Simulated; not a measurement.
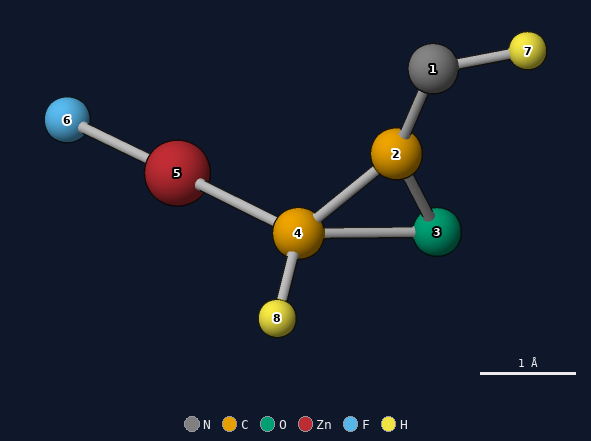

*The structure as given in the input (ball-and-stick view, seen at a tilt; atoms are numbered from 1 in the order of the input). Sticks mark near contacts.*

# C2H2FNOZn: molecular dynamics (part 1 of 2)

The run: molecular dynamics of C2H2FNOZn. Method and program: RKS BLYP/def2-SVP.

The geometry comes from this level: PBE0-D4/def2-TZVP. Figures and captions count atoms from 1; the log counts them from 0 in places.

### The input
```yaml
crystal:
  periodic: [false, false, false]
  atoms:
    - {symbol: N, position_ang: [1.950939, -0.507612, 0.485944]}
    - {symbol: C, position_ang: [0.819013, -0.529896, -0.030482]}
    - {symbol: O, position_ang: [0.194129, -0.681169, -1.202602]}
    - {symbol: C, position_ang: [-0.604385, -0.423371, 0.066379]}
    - {symbol: Zn, position_ang: [-1.499450, 1.272183, 0.174883]}
    - {symbol: F, position_ang: [-2.325557, 2.804681, 0.268717]}
    - {symbol: H, position_ang: [2.681836, -0.667360, -0.205882]}
    - {symbol: H, position_ang: [-1.124226, -1.324455, 0.387242]}
basis:
  gaussian: {orbitals: def2-SVP}
hamiltonian: {xc: {name: BLYP}}
md: {timestep: 0.5 fs, n_steps: 20, ensemble: nvt_nose_hoover, temperature: 500, initial_velocities: maxwell_boltzmann, seed: 298}
```

Run on 4 threads of Arm Neoverse V1, 23 GiB of memory available, shared host.

Launched with:
```bash
dft run in.yaml --threads 4 --pin off --events-out ev --progress --plain --max-ram 10444MiB
```

### Log
```
Functional definition: BLYP
  name "BLYP"
  cite "Becke, Phys. Rev. A 38, 3098 (1988) doi:10.1103/PhysRevA.38.3098"
  cite "Lee, Yang & Parr, Phys. Rev. B 37, 785 (1988) doi:10.1103/PhysRevB.37.785"
  parameter beta = 0.0042
  parameter a = 0.04918
  parameter b = 0.132
  parameter c = 0.2533
  parameter d = 0.349
  exchange = b88_x(beta = beta)
  correlation = lyp_c(a = a, b = b, c = c, d = d)
1253 factors; their error is unknown
mean field evaluation 1: about -56750.3370 eV, gradient 9.4e1 eV
mean field evaluation 2: about -56630.0784 eV, gradient 2.3e2 eV
mean field evaluation 4: about -56764.6213 eV, gradient 2.7e1 eV
mean field evaluation 8: about -56766.0273 eV, gradient 4.9e-1 eV
mean field evaluation 16: about -56765.9505 eV, gradient 6.7e-4 eV
mean field -56765.95051765 eV, -2086.1102041803 hartree, gradient 2.3e-5 eV, S^2 0.000000; 0 other end points of the search recorded, 0 dependent functions left out
the calculation of the forces begins
reference -56765.95087107 eV, -2086.1102171683 hartree; 34, 34 occupied and 77, 77 virtual orbitals, 1253 factors
md step     0: t =     0.00 fs  T =   500.0 K  F+E_penalty+E_count = -56765.95051765 eV  E_kin = 0.387780 eV  conserved = -56765.56273765 eV  (33 SCF iters)
these checks for a lower state are left out or cut short: starts, cluster_reference, orbital_swaps, neighbouring_geometries, increment
1253 factors; their error is unknown
mean field -56765.94367190 eV, -2086.1099526036 hartree, gradient 9.4e-6 eV, S^2 0.000000; 0 other end points of the search recorded, 0 dependent functions left out
[... from here on the field's lines of each further geometry are left out, up to the last ...]
md step     1: t =     0.50 fs  T =   491.7 K  F+E_penalty+E_count = -56765.94367190 eV  E_kin = 0.381317 eV  conserved = -56765.56235491 eV  (35 SCF iters)
md step     2: t =     1.00 fs  T =   476.9 K  F+E_penalty+E_count = -56765.93180542 eV  E_kin = 0.369879 eV  conserved = -56765.56192675 eV  (35 SCF iters)
md step     3: t =     1.50 fs  T =   463.9 K  F+E_penalty+E_count = -56765.92143749 eV  E_kin = 0.359770 eV  conserved = -56765.56166904 eV  (35 SCF iters)
md step     4: t =     2.00 fs  T =   457.4 K  F+E_penalty+E_count = -56765.91648484 eV  E_kin = 0.354780 eV  conserved = -56765.56170919 eV  (35 SCF iters)
md step     5: t =     2.50 fs  T =   456.9 K  F+E_penalty+E_count = -56765.91636072 eV  E_kin = 0.354369 eV  conserved = -56765.56199954 eV  (35 SCF iters)
md step     6: t =     3.00 fs  T =   456.8 K  F+E_penalty+E_count = -56765.91665179 eV  E_kin = 0.354305 eV  conserved = -56765.56235997 eV  (35 SCF iters)
md step     7: t =     3.50 fs  T =   450.2 K  F+E_penalty+E_count = -56765.91177794 eV  E_kin = 0.349194 eV  conserved = -56765.56260443 eV  (36 SCF iters)
md step     8: t =     4.00 fs  T =   432.2 K  F+E_penalty+E_count = -56765.89781522 eV  E_kin = 0.335205 eV  conserved = -56765.56263936 eV  (36 SCF iters)
md step     9: t =     4.50 fs  T =   401.7 K  F+E_penalty+E_count = -56765.87400330 eV  E_kin = 0.311564 eV  conserved = -56765.56247790 eV  (36 SCF iters)
md step    10: t =     5.00 fs  T =   361.7 K  F+E_penalty+E_count = -56765.84264728 eV  E_kin = 0.280501 eV  conserved = -56765.56219734 eV  (36 SCF iters)
md step    11: t =     5.50 fs  T =   317.4 K  F+E_penalty+E_count = -56765.80799244 eV  E_kin = 0.246170 eV  conserved = -56765.56188846 eV  (37 SCF iters)
md step    12: t =     6.00 fs  T =   275.0 K  F+E_penalty+E_count = -56765.77481700 eV  E_kin = 0.213274 eV  conserved = -56765.56162617 eV  (36 SCF iters)
md step    13: t =     6.50 fs  T =   239.7 K  F+E_penalty+E_count = -56765.74722462 eV  E_kin = 0.185866 eV  conserved = -56765.56146055 eV  (36 SCF iters)
md step    14: t =     7.00 fs  T =   214.7 K  F+E_penalty+E_count = -56765.72781745 eV  E_kin = 0.166523 eV  conserved = -56765.56141769 eV  (36 SCF iters)
md step    15: t =     7.50 fs  T =   201.0 K  F+E_penalty+E_count = -56765.71725984 eV  E_kin = 0.155905 eV  conserved = -56765.56150280 eV  (36 SCF iters)
md step    16: t =     8.00 fs  T =   196.9 K  F+E_penalty+E_count = -56765.71420107 eV  E_kin = 0.152679 eV  conserved = -56765.56169795 eV  (36 SCF iters)
md step    17: t =     8.50 fs  T =   198.3 K  F+E_penalty+E_count = -56765.71557352 eV  E_kin = 0.153820 eV  conserved = -56765.56196105 eV  (36 SCF iters)
md step    18: t =     9.00 fs  T =   200.3 K  F+E_penalty+E_count = -56765.71730811 eV  E_kin = 0.155333 eV  conserved = -56765.56222023 eV  (34 SCF iters)
md step    19: t =     9.50 fs  T =   197.8 K  F+E_penalty+E_count = -56765.71549902 eV  E_kin = 0.153404 eV  conserved = -56765.56238197 eV  (35 SCF iters)
the calculation of the forces begins
reference -56765.70821566 eV, -2086.1012997466 hartree; 34, 34 occupied and 77, 77 virtual orbitals, 1253 factors
1253 factors; their error is unknown
mean field evaluation 192: about -56764.6073 eV, gradient 2.5e1 eV
mean field -56765.70786097 eV, -2086.1012867119 hartree, gradient 2.3e-5 eV, S^2 0.000000; 1 other end points of the search recorded, 0 dependent functions left out
the calculation of the forces begins
reference -56765.70821566 eV, -2086.1012997466 hartree; 34, 34 occupied and 77, 77 virtual orbitals, 1253 factors
md step    20: t =    10.00 fs  T =   188.0 K  F+E_penalty+E_count = -56765.70786097 eV  E_kin = 0.145834 eV  conserved = -56765.56235920 eV  (34 SCF iters)
```

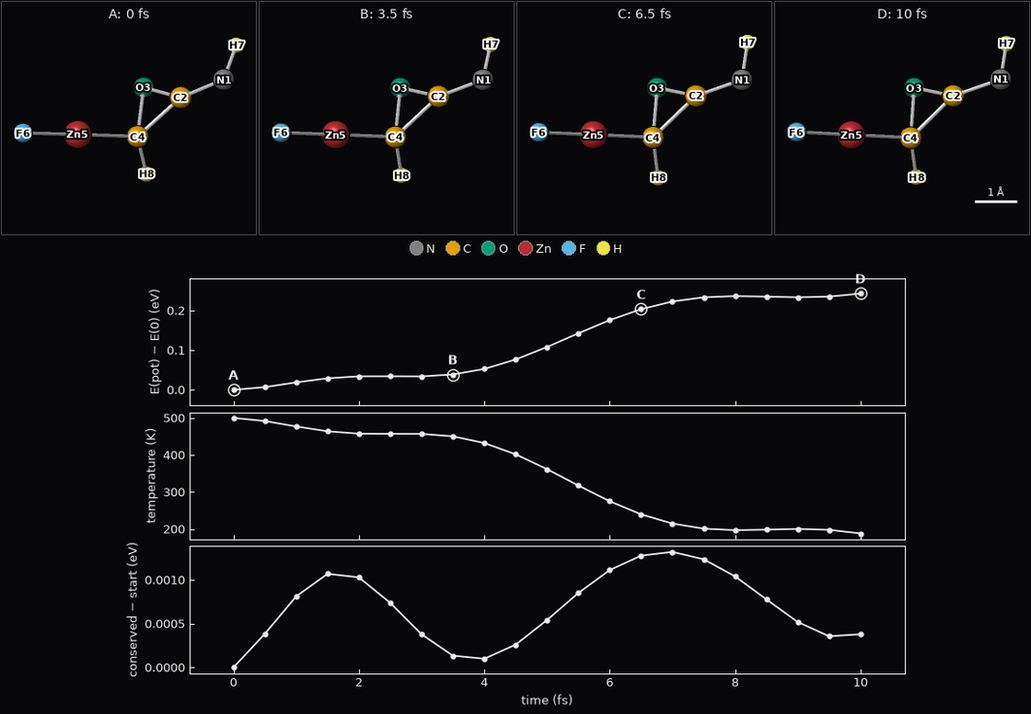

*Frames of the molecular dynamics (ball-and-stick, seen at a tilt) above the curves, on which the letters mark them.*

The trajectory kept here has 21 frames over 10 fs. The temperature starts at 500 K, ranges from 188 to 500 K and averages 236 K over the second half. The potential energy ends 0.243 eV above its first value. The conserved quantity stays within 0.0013 eV. After an unweighted best fit of the last frame on the first, the root-mean-square displacement is 0.07 Å.

```
Total energy: -56765.70821566 eV, -2086.1012997466 hartree
Atom 0 at     2.022874    -0.537740     0.534623 Å, force    -2.735180     0.725371    -1.445644 eV/Å
Atom 1 at     0.840109    -0.440965    -0.014222 Å, force    -0.082360    -1.744949     0.252679 eV/Å
Atom 2 at     0.134836    -0.668796    -1.244920 Å, force     1.276754     0.486781     1.149468 eV/Å
Atom 3 at    -0.633358    -0.462479     0.059107 Å, force     0.550990     0.669146     0.002633 eV/Å
Atom 4 at    -1.502284     1.266487     0.181372 Å, force    -0.015801    -0.359709     0.025957 eV/Å
Atom 5 at    -2.305713     2.803056     0.245082 Å, force    -0.233316     0.535937     0.022951 eV/Å
Atom 6 at     2.644511    -0.626228    -0.279668 Å, force     0.763246    -0.186685    -0.121725 eV/Å
Atom 7 at    -1.241741    -1.336930     0.373737 Å, force     0.475668    -0.125890     0.113682 eV/Å
Dipole moment:    -0.074051    -0.314085    -0.049156 e Å
```

### Trajectory as extended XYZ (Å, eV, eV/Å), 21 frames, from step=0 to step=20
```
8
Properties=species:S:1:pos:R:3:forces:R:3 step=0 time_fs=0.0 energy=-56765.95052 temperature=500.0
N     1.9509   -0.5076    0.4859    0.8808   0.1139   1.0414
C     0.8190   -0.5299   -0.0305    0.0014   0.0793   0.1386
O     0.1941   -0.6812   -1.2026   -0.1073  -0.2575  -1.3680
C    -0.6044   -0.4234    0.0664   -0.6420   0.3441   0.2753
Zn   -1.4994    1.2722    0.1749   -0.0949   0.0064   0.0871
F    -2.3256    2.8047    0.2687   -0.1355   0.2867   0.0049
H     2.6818   -0.6674   -0.2059    0.5022  -0.1051  -0.4129
H    -1.1242   -1.3245    0.3872   -0.4047  -0.4678   0.2335
8
Properties=species:S:1:pos:R:3:forces:R:3 step=1 time_fs=0.5 energy=-56765.94367 temperature=491.7
N     1.9541   -0.5096    0.4888    0.5567   0.1984   1.1960
C     0.8228   -0.5242   -0.0296   -0.4194  -0.0241   0.0637
O     0.1902   -0.6807   -1.2045    0.0512  -0.2018  -1.1710
C    -0.6058   -0.4264    0.0658   -0.3731   0.6353   0.1744
Zn   -1.4996    1.2720    0.1752   -0.0753  -0.0351   0.0809
F    -2.3243    2.8041    0.2675   -0.1502   0.3176   0.0074
H     2.6652   -0.6623   -0.2112    0.8966  -0.1780  -0.6717
H    -1.1312   -1.3166    0.3818   -0.4865  -0.7123   0.3203
8
Properties=species:S:1:pos:R:3:forces:R:3 step=2 time_fs=1.0 energy=-56765.93181 temperature=476.9
N     1.9573   -0.5115    0.4918    0.3116   0.2623   1.2750
C     0.8265   -0.5185   -0.0286   -0.8156  -0.1307  -0.0021
O     0.1862   -0.6803   -1.2065    0.2026  -0.1450  -0.9746
C    -0.6073   -0.4292    0.0652   -0.1355   0.8630   0.0917
Zn   -1.4997    1.2718    0.1755   -0.0573  -0.0738   0.0748
F    -2.3231    2.8035    0.2663   -0.1643   0.3474   0.0098
H     2.6507   -0.6576   -0.2180    1.1935  -0.2298  -0.8588
H    -1.1393   -1.3105    0.3772   -0.5351  -0.8935   0.3842
8
Properties=species:S:1:pos:R:3:forces:R:3 step=3 time_fs=1.5 energy=-56765.92144 temperature=463.9
N     1.9605   -0.5134    0.4951    0.1794   0.2994   1.2336
C     0.8301   -0.5128   -0.0277   -1.1730  -0.2398  -0.0583
O     0.1823   -0.6798   -1.2087    0.3447  -0.0878  -0.7818
C    -0.6088   -0.4319    0.0646    0.0507   1.0043   0.0354
Zn   -1.4999    1.2715    0.1758   -0.0410  -0.1095   0.0687
F    -2.3219    2.8029    0.2651   -0.1777   0.3758   0.0121
H     2.6391   -0.6535   -0.2270    1.3525  -0.2536  -0.9277
H    -1.1487   -1.3065    0.3735   -0.5356  -0.9889   0.4180
8
Properties=species:S:1:pos:R:3:forces:R:3 step=4 time_fs=2.0 energy=-56765.91649 temperature=457.4
N     1.9638   -0.5152    0.4985    0.1683   0.3093   1.0471
C     0.8334   -0.5072   -0.0268   -1.4792  -0.3506  -0.1043
O     0.1785   -0.6794   -1.2110    0.4758  -0.0310  -0.5951
C    -0.6103   -0.4344    0.0640    0.1722   1.0480   0.0097
Zn   -1.5000    1.2713    0.1761   -0.0265  -0.1422   0.0628
F    -2.3207    2.8024    0.2639   -0.1904   0.4026   0.0144
H     2.6306   -0.6500   -0.2381    1.3591  -0.2486  -0.8526
H    -1.1594   -1.3049    0.3708   -0.4793  -0.9875   0.4181
8
Properties=species:S:1:pos:R:3:forces:R:3 step=5 time_fs=2.5 energy=-56765.91636 temperature=456.9
N     1.9671   -0.5170    0.5022    0.2567   0.2972   0.7204
C     0.8364   -0.5016   -0.0259   -1.7243  -0.4622  -0.1393
O     0.1747   -0.6790   -1.2133    0.5946   0.0249  -0.4162
C    -0.6118   -0.4367    0.0635    0.2259   0.9975   0.0138
Zn   -1.5002    1.2711    0.1764   -0.0140  -0.1720   0.0572
F    -2.3195    2.8020    0.2627   -0.2022   0.4276   0.0165
H     2.6255   -0.6471   -0.2513    1.2293  -0.2197  -0.6385
H    -1.1712   -1.3056    0.3691   -0.3660  -0.8932   0.3862
```

The run behind this (8 atoms in its input) needed 28 s on 4 threads of Arm Neoverse V1. The machine was shared, and the program was a development build.
